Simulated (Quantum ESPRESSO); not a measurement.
# KClO3: valence-band photoemission, part 4 of 11

What would valence photoemission of KClO3 look like, and what sets its shape?

Quantum ESPRESSO 7.5; DFT, PBEsol, plane waves, ultrasoft GBRV pseudopotentials, scalar-relativistic (the session's first sound run).

So far. Step 2 (The base run: self-consistent run): At this level the gap is 5.14 eV on the k-mesh of the self-consistent run, which can miss the band edges.

### Step 4. Projected DOS and spectra (continued)

The intensity has structure finer than the step of the table below, so its rows give means over 2.5 eV, whole bins alone (the curve runs from -25.3 to 1.45 eV). Peaks (eV: height): Cl K-beta -18.85: 44.2, -6.55: 99.8, -0.35: 16.8; Cl K-beta, E along x -18.85: 65.9, -6.45: 77.5; Cl K-beta, E along y -18.85: 65.9, -6.45: 77.5; Cl K-beta, E along z -10.65: 32.1, -6.75: 153, -0.25: 47.4; Cl L2,3 -23.95: 99.6, -10.65: 75.0, -0.25: 32.5.

Shapes are the site's partial DOS without matrix elements, which overweights lines from ligand s bands. The intensity by emission energy less the core level's binding energy, zero at the valence-band maximum; means over each step; 7 of 9 lines; values in % of the unpolarised maximum:

```csv
emission energy less the core level's binding energy (eV),Cl K-beta,"Cl K-beta, E along x","Cl K-beta, E along y","Cl K-beta, E along z","Cl L2,3",O K,"O K, E along x"
-22.5,2.40,2.34,2.34,2.51,19.4,0.847,1.11
-20.0,18.1,26.8,26.8,0.624,1.48,1.07,1.30
-17.5,14.0,20.7,20.7,0.671,0.648,0.754,0.908
-15.0,1.88,2.22,2.22,1.20,0.657,0.183,0.200
-12.5,3.01,1.28,1.28,6.47,7.35,0.897,0.956
-10.0,7.96,2.18,2.18,19.5,30.1,2.74,2.73
-7.5,46.3,31.6,31.6,75.4,1.71,17.6,20.2
-5.0,21.1,17.7,17.7,28.0,0.616,7.79,9.06
-2.5,4.45,3.96,3.96,5.42,0.532,53.9,50.6
0.0,8.92,1.92,1.92,22.9,9.92,38.4,32.2
```

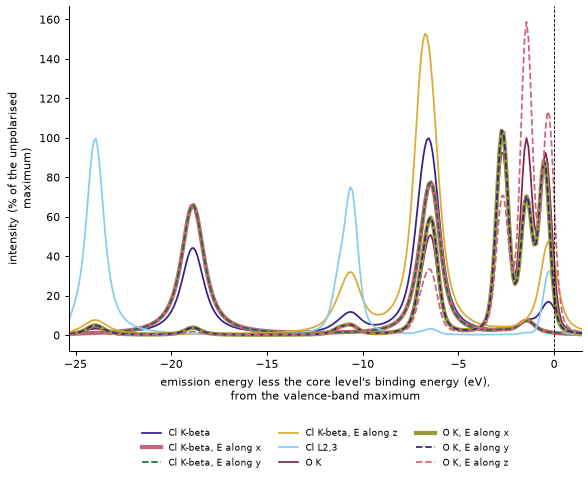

Intensity, plotted against emission energy less the core level's binding energy.

Sums over each group's atoms; left-over states aren't shared out by site. Site centres, by row:

```csv
group,element,shell,occupied states,centre of occupied part (eV),centre up to the window's top (eV)
K1,K,4s,0.1821,-7.704,7.555
K1,K,3p,5.898,-11.1,-11.1
K1,K,4p,0.6152,-9.704,7.545
Cl2,Cl,3s,1.527,-17,-11.44
Cl2,Cl,3p,3.439,-10.01,-3.387
O3,O,2s,5.339,-15.73,-13.6
O3,O,2p,14.5,-3.426,-1.692
```

Shapes are the site's partial DOS without matrix elements, which overweights lines from ligand s bands. Emission peaks, by row:

```csv
line,energy (eV),height (%)
Cl K-beta,-18.87,44.3
Cl K-beta,-10.62,11.78
Cl K-beta,-6.572,100
Cl K-beta,-0.3217,16.94
"Cl K-beta, E along x",-18.87,66.06
"Cl K-beta, E along x",-6.472,77.58
"Cl K-beta, E along x",-1.422,7.408
"Cl K-beta, E along y",-18.87,66.06
"Cl K-beta, E along y",-6.472,77.58
"Cl K-beta, E along y",-1.422,7.408
"Cl K-beta, E along z",-23.97,7.66
"Cl K-beta, E along z",-10.62,32.07
"Cl K-beta, E along z",-6.722,153
"Cl K-beta, E along z",-0.2717,47.7
"Cl L2,3",-23.97,100
"Cl L2,3",-10.62,75.35
"Cl L2,3",-0.2717,32.77
O K,-10.67,5.554
O K,-6.472,50.94
O K,-2.722,93.63
O K,-1.422,100
O K,-0.4717,92.59
"O K, E along x",-10.67,5.364
"O K, E along x",-6.472,59.74
"O K, E along x",-2.722,104.7
"O K, E along x",-1.422,70.56
"O K, E along x",-0.5217,88.99
"O K, E along y",-10.67,5.361
"O K, E along y",-6.472,59.71
"O K, E along y",-2.722,104.7
"O K, E along y",-1.422,70.56
"O K, E along y",-0.5217,89.11
"O K, E along z",-6.522,33.63
"O K, E along z",-2.672,71.53
"O K, E along z",-1.422,158.8
"O K, E along z",-0.3217,114.2
```

Recipe: projected DOS times atomic cross section and asymmetry factor (unpolarised light, 54.7° from the beam), occupied states only, a Lorentzian width of 0.1 eV growing by 0.03 eV per eV of binding energy, and a resolution of 0.1 eV. Curves are cut 10 eV under the photon energy, above any shell that the free atom's threshold puts out of reach, or at the lower edge of the window: 9.7 eV at 21.2 eV, 25.4 eV at 40.8 eV, 25.4 eV at 60 eV, 25.4 eV at 1486.7 eV and 25.4 eV at 5950 eV. Matrix elements of the solid and inelastic losses aren't modelled, nor non-dipole terms, which matter above 3 keV.

How the area divides among the shells (%):

```csv
shell,21.2 eV,40.8 eV,60 eV,1486.7 eV,5950 eV
K 3p,0.0,4.2,6.2,35.0,24.3
Cl 3s,0.0,1.0,1.7,13.1,27.4
Cl 3p,13.9,1.5,3.6,9.4,5.8
O 2s,0.0,7.8,12.5,35.7,40.3
O 2p,86.0,85.5,75.9,6.6,1.9
```

### Step 5. The base run: bands

The bands are solved at chosen points on the fixed potential.

Input file bands.in:

```
&control
  calculation = 'bands'
  prefix = 'pes'
  outdir = './tmp'
  pseudo_dir = './pp'
  verbosity = 'high'
/
&system
  ibrav = 0
  nat = 5
  ntyp = 3
  ecutwfc = 40.0
  ecutrho = 200.0
  occupations = 'smearing'
  nbnd = 31
  smearing = 'fd'
  degauss = 0.00147
/
&electrons
  conv_thr = 3e-08
  mixing_beta = 0.5
  electron_maxstep = 120
  diago_full_acc = .true.
/
ATOMIC_SPECIES
K 39.0983 k_pbesol_v1.4.uspp.F.UPF
Cl 35.4500 cl_pbesol_v1.4.uspp.F.UPF
O 15.9990 o_pbesol_v1.2.uspp.F.UPF
CELL_PARAMETERS angstrom
 2.912008200 1.681248718 3.034903401
 -2.912008200 1.681248718 3.034903401
 0.000000000 -3.362497436 3.034903401
ATOMIC_POSITIONS crystal
K 0.981463000 0.981463000 0.981463000
Cl 0.489136000 0.489136000 0.489136000
O 0.412752000 0.412752000 0.828861000
O 0.412752000 0.828861000 0.412752000
O 0.828861000 0.412752000 0.412752000
K_POINTS crystal
87
 0.00000000 0.00000000 0.00000000 1
 0.04166667 0.04166667 0.04166667 1
 0.08333333 0.08333333 0.08333333 1
 0.12500000 0.12500000 0.12500000 1
 0.16666667 0.16666667 0.16666667 1
 0.20833333 0.20833333 0.20833333 1
 ! [... 79 more points ...]
 0.04166667 0.00000000 0.04166667 1
 0.00000000 0.00000000 0.00000000 1
```

Run with:

```sh
> OMP_NUM_THREADS=1 mpirun -n 4 pw.x -nk 4 -in bands.in > bands.out
```

What it wrote:

```text
[banner, memory and clock lines left out]
Program PWSCF v.7.5 starts

          URL

     Atomic positions and unit cell read from directory:
     ./tmp/pes.save/

     Message from routine setup:
     using ibrav=0 with symmetry is DISCOURAGED, use correct ibrav instead

     G-vector sticks info

     bravais-lattice index     =            0
     lattice parameter (alat)  =       8.5597  a.u.
     unit-cell volume          =     601.6131 (a.u.)^3
     number of atoms/cell      =            5
     number of atomic types    =            3
     number of electrons       =        34.00
     number of Kohn-Sham states=           31
     kinetic-energy cutoff     =      40.0000  Ry
     charge density cutoff     =     200.0000  Ry
     Exchange-correlation= SLA  PW   PSX  PSC
                           (   1   4  10   8   0   0   0)

     celldm(1)=   8.559652  celldm(2)=   0.000000  celldm(3)=   0.000000
     celldm(4)=   0.000000  celldm(5)=   0.000000  celldm(6)=   0.000000

     crystal axes: (cart. coord. in units of alat)
               a(1) = (   0.642888   0.371172   0.670020 )
               a(2) = (  -0.642888   0.371172   0.670020 )
               a(3) = (   0.000000  -0.742343   0.670020 )

     reciprocal axes: (cart. coord. in units 2 pi/alat)
               b(1) = (  0.777740  0.449029  0.497498 )
               b(2) = ( -0.777740  0.449029  0.497498 )
               b(3) = (  0.000000 -0.898057  0.497498 )

     PseudoPot. # 1 for K  read from file:
     ./pp/k_pbesol_v1.4.uspp.F.UPF
     Pseudo is Ultrasoft + core correction, Zval =  9.0
     Generated by new atomic code, or converted to UPF format
     Using radial grid of  841 points,  6 beta functions with:
                l(1) =   0
                l(2) =   0
                l(3) =   1
                l(4) =   1
                l(5) =   2
                l(6) =   2
     Q(r) pseudized with  6 coefficients,  rinner =    1.500   1.500   1.500
                                                       1.500   1.500

     PseudoPot. # 2 for Cl read from file:
     ./pp/cl_pbesol_v1.4.uspp.F.UPF
     Pseudo is Ultrasoft + core correction, Zval =  7.0
     Generated by new atomic code, or converted to UPF format
     Using radial grid of  909 points,  6 beta functions with:
                l(1) =   0
                l(2) =   0
                l(3) =   1
                l(4) =   1
                l(5) =   2
                l(6) =   2
     Q(r) pseudized with  8 coefficients,  rinner =    1.300   1.300   1.300
                                                       1.300   1.300

     PseudoPot. # 3 for O  read from file:
     ./pp/o_pbesol_v1.2.uspp.F.UPF
     Pseudo is Ultrasoft + core correction, Zval =  6.0
     Generated by new atomic code, or converted to UPF format
     Using radial grid of  737 points,  5 beta functions with:
                l(1) =   0
                l(2) =   0
                l(3) =   1
                l(4) =   1
                l(5) =   2
     Q(r) pseudized with  8 coefficients,  rinner =    0.900   0.900   0.900
                                                       0.900   0.900

     atomic species   valence    mass     pseudopotential
     K                 9.00    39.09830     K ( 1.00)
     Cl                7.00    35.45000     Cl( 1.00)
     O                 6.00    15.99900     O ( 1.00)

      6 Sym. Ops. (no inversion) found

                                    s                        frac. trans.

      isym =  1     identity

 cryst.   s( 1) = (     1          0          0      )
                  (     0          1          0      )
                  (     0          0          1      )

 cart.    s( 1) = (  1.0000000  0.0000000  0.0000000 )
                  (  0.0000000  1.0000000  0.0000000 )
                  (  0.0000000 -0.0000000  1.0000000 )

      isym =  2     120 deg rotation - cryst. axis [0,0,1]

 cryst.   s( 2) = (     0          1          0      )
                  (     0          0          1      )
                  (     1          0          0      )

 cart.    s( 2) = ( -0.5000000 -0.8660254 -0.0000000 )
                  (  0.8660254 -0.5000000 -0.0000000 )
                  (  0.0000000  0.0000000  1.0000000 )

      isym =  3     120 deg rotation - cryst. axis [0,0,-1]

 cryst.   s( 3) = (     0          0          1      )
                  (     1          0          0      )
                  (     0          1          0      )

 cart.    s( 3) = ( -0.5000000  0.8660254  0.0000000 )
                  ( -0.8660254 -0.5000000 -0.0000000 )
                  ( -0.0000000  0.0000000  1.0000000 )

      isym =  4     inv. 180 deg rotation - cart. axis [1,0,0]

 cryst.   s( 4) = (     0          1          0      )
                  (     1          0          0      )
                  (     0          0          1      )

 cart.    s( 4) = ( -1.0000000  0.0000000  0.0000000 )
                  ( -0.0000000  1.0000000  0.0000000 )
                  ( -0.0000000 -0.0000000  1.0000000 )

      isym =  5     inv. 180 deg rotation - cryst. axis [0,1,0]

 cryst.   s( 5) = (     1          0          0      )
                  (     0          0          1      )
                  (     0          1          0      )

 cart.    s( 5) = (  0.5000000  0.8660254  0.0000000 )
                  (  0.8660254 -0.5000000 -0.0000000 )
                  (  0.0000000  0.0000000  1.0000000 )

      isym =  6     inv. 180 deg rotation - cryst. axis [1,1,0]

 cryst.   s( 6) = (     0          0          1      )
                  (     0          1          0      )
                  (     1          0          0      )

 cart.    s( 6) = (  0.5000000 -0.8660254 -0.0000000 )
                  ( -0.8660254 -0.5000000 -0.0000000 )
                  ( -0.0000000  0.0000000  1.0000000 )

   Cartesian axes

     site n.     atom                  positions (alat units)
         1        K      tau(   1) = (   0.0000000  -0.0000000   1.9727990  )
         2        Cl     tau(   2) = (   0.0000000   0.0000000   0.9831924  )
         3        O      tau(   3) = (   0.0000000  -0.3088957   1.1084573  )
         4        O      tau(   4) = (  -0.2675115   0.1544478   1.1084573  )
         5        O      tau(   5) = (   0.2675115   0.1544478   1.1084573  )

   Crystallographic axes

     site n.     atom                  positions (cryst. coord.)
         1        K      tau(   1) = (  0.9814630  0.9814630  0.9814630  )
         2        Cl     tau(   2) = (  0.4891360  0.4891360  0.4891360  )
         3        O      tau(   3) = (  0.4127520  0.4127520  0.8288610  )
         4        O      tau(   4) = (  0.4127520  0.8288610  0.4127520  )
         5        O      tau(   5) = (  0.8288610  0.4127520  0.4127520  )

[...]
k = 0.0000 0.0000 0.0622 (  2564 PWs)   bands (ev):

   -25.4410 -21.9053 -16.7363 -16.7363  -9.0065  -8.9665  -8.9665  -8.4366
    -4.8157  -4.5857  -4.5857  -0.4061  -0.4061   0.6477   0.6477   1.3905
     1.6731   7.7215   8.7918   8.7918   9.1040  10.6003  10.6003  12.6113
    12.6113  12.7126  14.6502  14.6502  14.6573  16.6723  16.9296

          k =-0.0000 0.0000 0.1244 (  2555 PWs)   bands (ev):

   -25.4404 -21.9025 -16.7394 -16.7394  -9.0201  -8.9696  -8.9696  -8.4547
    -4.7953  -4.5642  -4.5642  -0.4235  -0.4235   0.6611   0.6611   1.4144
     1.6805   7.7843   8.7081   8.7081   9.1059  10.6707  10.6707  12.6200
    12.6200  12.6253  14.4983  14.6441  14.6441  17.0296  17.0296

          k = 0.0000 0.0000 0.1866 (  2570 PWs)   bands (ev):

   -25.4395 -21.8980 -16.7444 -16.7444  -9.0439  -8.9744  -8.9744  -8.4821
    -4.7641  -4.5298  -4.5298  -0.4504  -0.4504   0.6825   0.6825   1.4548
     1.6923   7.8796   8.5767   8.5767   9.1145  10.7860  10.7860  12.4877
    12.6261  12.6261  14.3547  14.6441  14.6441  17.1498  17.1498

          k =-0.0000 0.0000 0.2487 (  2567 PWs)   bands (ev):

   -25.4383 -21.8922 -16.7509 -16.7509  -9.0750  -8.9807  -8.9807  -8.5157
    -4.7255  -4.4849  -4.4849  -0.4841  -0.4841   0.7107   0.7107   1.5120
     1.7077   7.9901   8.4084   8.4084   9.1425  10.9427  10.9427  12.3179
    12.6216  12.6216  14.2516  14.6563  14.6563  17.1791  17.1791

          k =-0.0000 0.0000 0.3109 (  2579 PWs)   bands (ev):

   -25.4370 -21.8854 -16.7584 -16.7584  -9.1124  -8.9882  -8.9882  -8.5529
[...]
12.6025  12.6025  14.1724  14.6769  14.6769  16.8323  17.0672

          k = 0.0000 0.0000 0.3731 (  2562 PWs)   bands (ev):

[...]
12.5729  12.5729  14.0901  14.6894  14.6894  16.2568  16.9046

          k =-0.0000-0.0000 0.4353 (  2544 PWs)   bands (ev):

[...]
12.5473  12.5473  13.9844  14.6667  14.6667  15.7659  16.7511

          k = 0.0000-0.0000 0.4975 (  2571 PWs)   bands (ev):

[...]
12.5570  12.5570  13.8550  14.5809  14.5809  15.3636  16.6370

          k =-0.0000 0.0000 0.5597 (  2559 PWs)   bands (ev):

[...]
12.6581  12.6581  13.7253  14.4192  14.4192  15.0356  16.5729

          k = 0.0000-0.0000 0.6219 (  2550 PWs)   bands (ev):

[...]
12.8728  12.8728  13.6236  14.1917  14.1917  14.7731  16.5487

          k =-0.0000-0.0000 0.6841 (  2571 PWs)   bands (ev):

[...]
13.1387  13.1387  13.5647  13.9337  13.9337  14.5917  16.5448

          k = 0.0000 0.0000 0.7462 (  2556 PWs)   bands (ev):

[...]
13.3050  13.3050  13.5470  13.7721  13.7721  14.5250  16.5455

          k = 0.0167 0.0000 0.7462 (  2548 PWs)   bands (ev):

[...]
13.2952  13.3000  13.5554  13.7707  13.7768  14.5317  16.5462

          k = 0.0334 0.0000 0.7462 (  2550 PWs)   bands (ev):

[...]
13.2699  13.2852  13.5757  13.7670  13.7910  14.5514  16.5485

          k = 0.0501 0.0000 0.7462 (  2558 PWs)   bands (ev):

[...]
13.2357  13.2619  13.5984  13.7626  13.8156  14.5826  16.5522

          k = 0.0668 0.0000 0.7462 (  2558 PWs)   bands (ev):

[...]
k = 0.0834 0.0000 0.7462 (  2558 PWs)   bands (ev):

[...]
k = 0.1001 0.0000 0.7462 (  2552 PWs)   bands (ev):

[...]
k = 0.1168 0.0000 0.7462 (  2552 PWs)   bands (ev):

[...]
k = 0.1335 0.0000 0.7462 (  2558 PWs)   bands (ev):

[...]
k = 0.1502 0.0000 0.7462 (  2562 PWs)   bands (ev):

[...]
k = 0.1669 0.0000 0.7462 (  2560 PWs)   bands (ev):

[...]
k = 0.1836 0.0000 0.7462 (  2560 PWs)   bands (ev):

[...]
k = 0.6776-0.2756 0.2487 (  2560 PWs)   bands (ev):

[...]
k = 0.6535-0.2339 0.2487 (  2570 PWs)   bands (ev):

[...]
k = 0.6295-0.1922 0.2487 (  2564 PWs)   bands (ev):

[...]
k = 0.6054-0.1506 0.2487 (  2568 PWs)   bands (ev):

[...]
k = 0.5814-0.1089 0.2487 (  2568 PWs)   bands (ev):

[...]
k = 0.5573-0.0672 0.2487 (  2572 PWs)   bands (ev):

[...]
k = 0.5332-0.0255 0.2487 (  2564 PWs)   bands (ev):

[...]
k = 0.0565 0.0000 0.0000 (  2573 PWs)   bands (ev):

[...]
k = 0.1129 0.0000 0.0000 (  2565 PWs)   bands (ev):

[...]
k = 0.1694 0.0000 0.0000 (  2571 PWs)   bands (ev):

[...]
k = 0.2259 0.0000-0.0000 (  2583 PWs)   bands (ev):

[...]
k = 0.2823 0.0000 0.0000 (  2567 PWs)   bands (ev):

[...]
k = 0.3388 0.0000 0.0000 (  2567 PWs)   bands (ev):

[...]
k = 0.3953 0.0000-0.0000 (  2573 PWs)   bands (ev):

[...]
k = 0.4517-0.0000-0.0000 (  2577 PWs)   bands (ev):

[...]
k = 0.5082-0.0000-0.0000 (  2573 PWs)   bands (ev):

[...]
k = 0.5647-0.0000 0.0000 (  2575 PWs)   bands (ev):

[...]
k = 0.6211 0.0000 0.0000 (  2571 PWs)   bands (ev):

[...]
k = 0.6776 0.0000 0.0000 (  2559 PWs)   bands (ev):

[...]
k = 0.4389-0.1378 0.4975 (  2559 PWs)   bands (ev):

[...]
k = 0.4348-0.1450 0.4975 (  2561 PWs)   bands (ev):

[...]
k = 0.4306-0.1523 0.4975 (  2565 PWs)   bands (ev):

[...]
k = 0.4264-0.1595 0.4975 (  2565 PWs)   bands (ev):

[...]
k = 0.4222-0.1667 0.4975 (  2557 PWs)   bands (ev):

[...]
k = 0.4181-0.1739 0.4975 (  2558 PWs)   bands (ev):

[...]
k = 0.2592-0.1497 0.3317 (  2572 PWs)   bands (ev):

[...]
k = 0.2268-0.1310 0.2902 (  2566 PWs)   bands (ev):

[...]
12.3382  12.6392  13.9743  14.0364  15.0348  16.5653  17.1006

          k = 0.1944-0.1123 0.2487 (  2564 PWs)   bands (ev):

[...]
12.3450  12.6340  14.0694  14.1724  15.0883  16.6922  17.1823

          k = 0.1620-0.0935 0.2073 (  2564 PWs)   bands (ev):

[...]
12.4083  12.6288  14.1672  14.2897  15.0452  16.8361  17.2947

          k = 0.1296-0.0748 0.1658 (  2562 PWs)   bands (ev):

[...]
12.5250  12.6233  14.2811  14.3945  14.9507  16.8948  17.3677

          k = 0.0972-0.0561 0.1244 (  2560 PWs)   bands (ev):

[...]
12.6176  12.6310  14.4147  14.4900  14.8434  16.8735  17.1764

          k = 0.0648-0.0374 0.0829 (  2564 PWs)   bands (ev):

[...]
-4.8375  -4.5625  -4.5506  -0.4193  -0.4116   0.6135   0.6569   1.4186
     1.6611   7.7963   8.7409   8.7773   9.1298  10.6125  10.6732  12.5212
    12.6124  12.7010  14.5572  14.5728  14.7495  16.7609  16.9745

          k = 0.0324-0.0187 0.0415 (  2570 PWs)   bands (ev):

   -25.4410 -21.9056 -16.7365 -16.7357  -9.0068  -8.9662  -8.9661  -8.4306
    -4.8274  -4.5853  -4.5813  -0.4049  -0.4030   0.6352   0.6467   1.3919
     1.6681   7.7246   8.8002   8.8093   9.1103  10.5854  10.6010  12.5825
    12.6088  12.7343  14.6318  14.6611  14.7019  16.5821  16.9083

          k = 0.0000 0.0000 0.0000 (  2561 PWs)   bands (ev):

   -25.4412 -21.9062 -16.7352 -16.7352  -9.0019  -8.9653  -8.9653  -8.4303
    -4.8228  -4.5930  -4.5930  -0.4001  -0.4001   0.6432   0.6432   1.3827
     1.6706   7.6998   8.8205   8.8205   9.1039  10.5765  10.5765  12.6075
    12.6075  12.7421  14.6536  14.6536  14.7363  16.5037  16.8929

     XML data file, pseudopotentials, collected wavefunctions

                                        0.00s GPU  (    1921 calls)
```

It took 60 s on 4 MPI ranks of Arm Neoverse V1, shared host; 4 min of CPU time.

Numbers from this step:

| Item | Value |
| --- | --- |
| gap on the path | 5.141 eV |
| least direct gap on the path | 5.141 eV |
| valence top on path | 0 eV |

The electronic bands at the labelled points (eV, zero at the valence-band maximum; v1 is the highest filled band, c1 the lowest empty one):

```csv
point,v4,v3,v2,v1,c1,c2,c3
Γ,-1.46,-1.46,-0.72,-0.43,5.60,6.72,6.72
T,-1.16,-1.16,-0.28,0.00,5.14,5.14,5.88
H2,-1.29,-1.20,-0.37,-0.05,5.28,5.35,6.28
jump to H0,-1.29,-1.20,-0.37,-0.05,5.28,5.35,6.28
L,-1.58,-1.54,-0.62,-0.41,5.74,6.77,7.19
Γ,-1.46,-1.46,-0.72,-0.43,5.60,6.72,6.72
S0,-1.56,-1.29,-0.52,-0.18,5.54,5.74,7.14
jump to S2,-1.56,-1.29,-0.52,-0.18,5.54,5.74,7.14
F,-1.57,-1.25,-0.49,-0.17,5.53,5.61,7.11
Γ,-1.46,-1.46,-0.72,-0.43,5.60,6.72,6.72
```

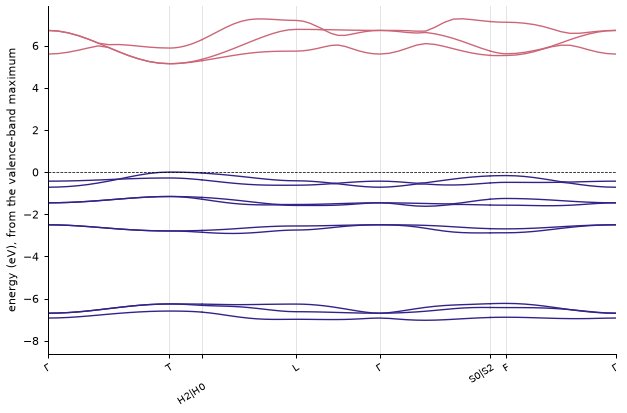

Electronic bands along the path; lines of filled and empty bands in two colours.

At this level the gap is 5.14 eV on the path.

The path shows a direct gap of 5.14 eV (valence top at T, conduction bottom at T).

[end of part 4 of 11]

[Logs are printed without paths, hosts, clocks, repeated set-up lines and the standing remarks that a program may print on its own settings, such as how far it seeks lower states.]

[Hosts, paths, dates, database ids (printed as entryN), source tags and the programs' standing remarks are cut or masked in the printed files.]

[Maps of the electrostatic potential energy from the unnamed code leave out the sawtooth potential of an applied field or a dipole correction, so their vacuum need not be flat; work functions include it.]

[Peak lists hold at most the 14 tallest peaks of each spectrum; further lines can be left out.]
